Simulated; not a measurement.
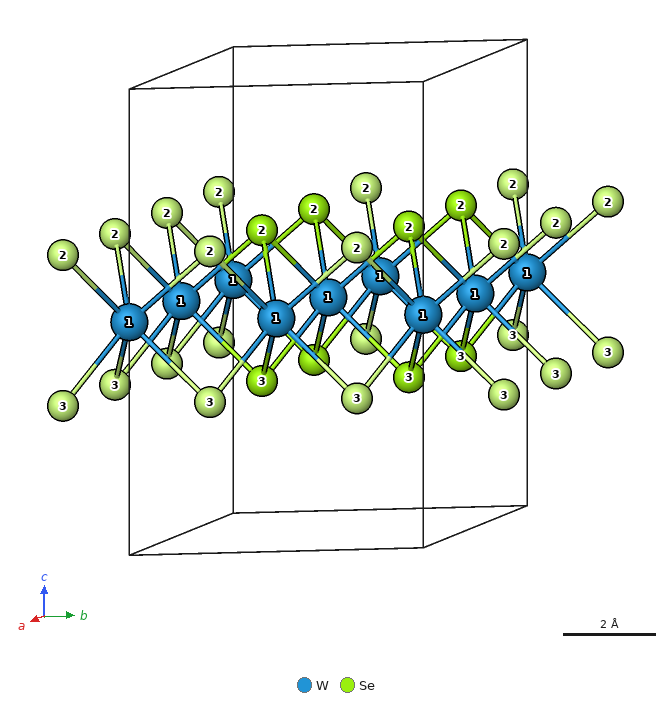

**Figure 1.** The structure as given in the input (ball-and-stick view of the 2 × 2 repeat of the cell, with the vacuum cut short, seen slightly off an axis; neighbours outside the cell are drawn fainter; atoms are numbered from 1 in the order of the input).

WSe2: single-point calculation

WSe2 (P-6m2, 3 atoms in the cell), computed with DFT, PBEsol, plane waves, PAW, no spin polarisation.

The structure derives from a Materials Project entry. Figures and captions count atoms from 1; the log counts them from 0 in places.

### The input
```yaml
crystal:
  lattice:
    - [3.2701296125, 0.0, 0.0]
    - [-1.6350648063, 2.8320153181, 0.0]
    - [0.0, 0.0, 16.3279926312]
  atoms:
    - { symbol: W, position: [1.0e-10, -1.0e-10, 0.0] }
    - { symbol: Se, position: [0.3333333333, 0.6666666667, 0.1024492859] }
    - { symbol: Se, position: [0.3333333333, 0.6666666667, 0.8975507141] }
basis:
  ecutwfc: 420
kpoints:
  mp_grid: { grid: [10, 10, 2] }
hamiltonian:
  xc: pbesol
scf:
  occupations: { method: gaussian, width: 0.02 }
  lower_state_search: light
output:
  forces: true
  eigenvalues: true
  stress: true
```

Run on 1 thread of Intel Xeon @ 2.50GHz (Skylake/Cascade Lake), 64 GiB of memory available, shared host.

Launched with:
```bash
dft run input.yaml --threads 1 --pin off --max-ram 2560MiB --backend cpu --events-out ev --progress --plain --runs-dir out
```

### The program's output
```
Engine: dft, x86_64-unknown-linux-gnu
Pseudopotentials: kind: paw
Pseudopotential: W, paw, valence charge 14, recommended cutoff 420 eV (normal), W.paw
Pseudopotential: Se, paw, valence charge 16, recommended cutoff 420 eV (normal), Se.paw
Functional definition: PBEsol
  exchange = pbesol_x
  correlation = pbesol_c
Crystal: 3 atoms, lattice volume = 151.214 Å³
Basis set: ecut = 420 eV, 2995 PW (Γ), exchange–correlation on 48×48×240 points (8 copies of the dense FFT grid, shifted against one another)
Bands: 28, of which v1, the nominal top of the filled ones, is band 23 counted from 1 (22 counted from 0)
Symmetry: 12 space group operations
Space group: P-6m2 (ITA 187), of the structure as read, at distance tolerance 5.3e-5 Å
k-points: 28 of 200 (time reversal used)
Non-local potential: W, projectors of the file, l = 0: 3, l = 1: 2, l = 2: 2, l = 3: 1
Non-local potential: Se, projectors of the file, l = 0: 2, l = 1: 2, l = 2: 3, l = 3: 1
PAW form: soft (Blöchl's): semilocal exchange-correlation on the pseudo side does not see the compensation charge
PAW frozen core: W, regenerated for the run's functional, and the local potential with it (the file was generated under x = pbe(κ = 0.804, μ = 0.2195149727645171), c = pbe(β = 0.06672455060314922))
PAW frozen core: Se, regenerated for the run's functional, and the local potential with it (the file was generated under x = pbe(κ = 0.804, μ = 0.2195149727645171), c = pbe(β = 0.06672455060314922))
PAW one-centre angular grid: W, 590 points (default); XC on 64 Gauss nodes
PAW one-centre angular grid: Se, 590 points (default); XC on 64 Gauss nodes
Initial density: superposition of atomic densities (neutral atoms: chi_scale 0, normalization atom), corrected by the library's trained network
Initial wavefunctions: pseudopotential atomic-orbital guess
Functional: x = pbesol(κ = 0.804, μ = 0.12345679012345678), c = pbesol(β = 0.046)
SCF iter   1: F=—  HF=-21106.723894 eV  |F-HF|=—  |Δ(HF+E_count)|=         —  Δρ=3.52e-3  dr2=2.37e-2  ethr=1.77e-3  ⟨swp⟩=9.1  Hψ=3819  notcnv=0
preconditioner: auto → none  [insulator: Δε(μ)=1.916 eV  Ē_g=8.897 eV  σ=0.020 eV  W_gap=1.00  n_scr=16 (ndim 8)  ℏωp=12.8 eV  f_vac=0.594  D(μ)=0.00/eV (n_scr^D=0)  ε∞_Penn≈3.1]
SCF iter   2: F=—  HF=-21106.737319 eV  |F-HF|=—  |Δ(HF+E_count)|=   1.34e-2  Δρ=4.17e-3  dr2=9.76e-2  ethr=5.16e-5  ⟨swp⟩=4.6  Hψ=2052  notcnv=0  defer=28
SCF iter   3: F=—  HF=-21106.724448 eV  |F-HF|=—  |Δ(HF+E_count)|=   1.29e-2  Δρ=1.41e-3  dr2=3.55e-3  ethr=5.16e-5  ⟨swp⟩=3.0  Hψ=1171  notcnv=0  defer=28
SCF iter   4: F=—  HF=-21106.725294 eV  |F-HF|=—  |Δ(HF+E_count)|=   8.45e-4  Δρ=3.72e-4  dr2=7.32e-5  ethr=7.72e-6  ⟨swp⟩=2.0  Hψ=1061  notcnv=0
automatic band count: iteration 4 solves 27 bands in place of 28: the levels show a gap, and the empty bands left out lie too high to hold charge; the band table lists the bands solved (type scf.n_extra_bands for more)
SCF iter   5: F=—  HF=-21106.725344 eV  |F-HF|=—  |Δ(HF+E_count)|=   5.01e-5  Δρ=6.23e-5  dr2=5.69e-6  ethr=1.59e-7  ⟨swp⟩=3.1  Hψ=1433  notcnv=0
SCF iter   6: F=—  HF=-21106.725347 eV  |F-HF|=—  |Δ(HF+E_count)|=   3.20e-6  Δρ=1.38e-5  dr2=1.46e-7  ethr=1.24e-8  ⟨swp⟩=2.1  Hψ=1022  notcnv=0
SCF iter   7: F=-21106.725347 eV  HF=-21106.725347 eV  |F-HF|=1.68e-8  |Δ(HF+E_count)|=   1.28e-7  Δρ=2.10e-6  dr2=5.08e-9  ethr=2.17e-10  ⟨swp⟩=7.9  Hψ=3547  notcnv=0
SCF 1 converged in 7 iterations: F = -21106.725347 eV  dr2 = 5.08e-9
  greatest PAW one-centre occupation: 1.000 electrons in one spin orbital (limit 2), on the Se atom at site 1 (counted from 0), in its partial waves of l = 2
SCF converged after 7 iterations
Free energy (F): -21106.725347 eV
Harris-Foulkes:  -21106.725347 eV  (|F-HF|=1.68e-8)
Internal energy: -21106.725347 eV  (E = F + TS)
E sigma→0 (E₀):  -21106.725347 eV
Fermi energy:    2.767146 eV
--- Per-component energies (eV) ---
  E_band       = -1332.739516
  E_kinetic    = 690.067458
  E_local      = -31641.271343  (includes V_loc(G=0)·N_el)
  E_nonlocal   = -1181.136194
  E_hartree    = 15464.134558
  E_xc         = -472.962732
  E_vxc        = -436.210109  (∫ρ·V_xc dr)
  E_paw        = -12172.258066  (= ΣΔE_a)
  E_vpaw       = 307.538122  (= ΣTr[D̂ρ^β])
  E_aug_tail   = -0.001276  (compensation charges beyond the density's cutoff)
  E_ewald      = 8204.463555
  E_core_change = 2.238693  (= ΣΔE_core)
  E_smearing   = -0.000000  (= −TS)
  E_closure    = -0.000000  (closes the sum)
  Σ components = -21106.725347   (vs F -21106.725347, Δ=0.00e0)
--- Forces (eV/Å), atoms counted from 1 ---
  atom   1  W     -0.00000000     0.00000000     0.00000000
  atom   2  Se     0.00000000     0.00000000    -0.00101738
  atom   3  Se     0.00000000     0.00000000     0.00101738
  max |Σ_I F_I| component: 9.25e-18 eV/Å
--- Stress (GPa, compression-positive) ---
        0.000070       0.000000       0.000000
        0.000000       0.000070       0.000000
        0.000000       0.000000      -0.003678
  P = ⅓ Tr σ = -0.0012 GPa (-0.012 kbar)
--- Band table (eV; the first three rows and the last of 28) ---
  k-point 0: bands = ["-71.9228", "-45.5801", "-45.5801", "-45.5795", "-45.5795", "-45.5472", "-45.5472", "-45.5460", "-45.5460", "-45.5338", "-45.5316", "-36.2242", "-36.0689", "-36.0689", "-12.9438", "-11.6510", "-4.3556", "-0.3818", "-0.3818", "-0.2933", "0.7836", "0.7836", "1.5414", "5.0183", "5.0183", "5.2052", "5.2052"]
  k-point 1: bands = ["-71.9228", "-45.5801", "-45.5801", "-45.5795", "-45.5795", "-45.5472", "-45.5472", "-45.5460", "-45.5460", "-45.5338", "-45.5317", "-36.2243", "-36.0689", "-36.0689", "-12.9438", "-11.6510", "-4.3556", "-0.3819", "-0.3819", "-0.2933", "0.7836", "0.7836", "1.5414", "5.0182", "5.0182", "5.2051", "5.2051"]
  k-point 2: bands = ["-71.9218", "-45.5800", "-45.5796", "-45.5796", "-45.5790", "-45.5473", "-45.5473", "-45.5463", "-45.5460", "-45.5336", "-45.5314", "-36.2192", "-36.0934", "-36.0746", "-12.7889", "-11.5732", "-4.1580", "-0.8328", "-0.6171", "-0.2305", "0.5277", "0.8058", "1.5009", "4.5819", "4.6933", "5.0059", "5.2782"]
  k-point 27: bands = ["-71.9103", "-45.5784", "-45.5773", "-45.5764", "-45.5763", "-45.5492", "-45.5484", "-45.5472", "-45.5472", "-45.5315", "-45.5290", "-36.2688", "-36.2135", "-36.1654", "-10.6008", "-10.4903", "-3.5439", "-3.4779", "-2.2633", "-1.7692", "-1.4367", "-0.3404", "1.8236", "3.8159", "4.8160", "5.4090", "6.9821"]
```

### Summary

- outcome: converged
- space group (tolerance 0.01 Å): P-6m2 (187)
- electrons treated: 46
- free energy: −21106.7253 eV
- Fermi energy: 2.767 eV
- gap on the k-point mesh: 1.89 eV
- pressure: 0.00 GPa
- largest force (length of the vector): 0.001 eV/Å
- wall time: 9.6 s
- peak memory: 0.43 GiB

### Notes

Settings chosen away from the usual ones: kpoints.mp_grid.grid set to [10, 10, 2] (from [12, 12, 2]); scf.lower_state_search set to light. These settings are looser than, or depart from, a standard set-up, so the numbers are not reference values for this system. Spin–orbit coupling is left out, which matters for W.
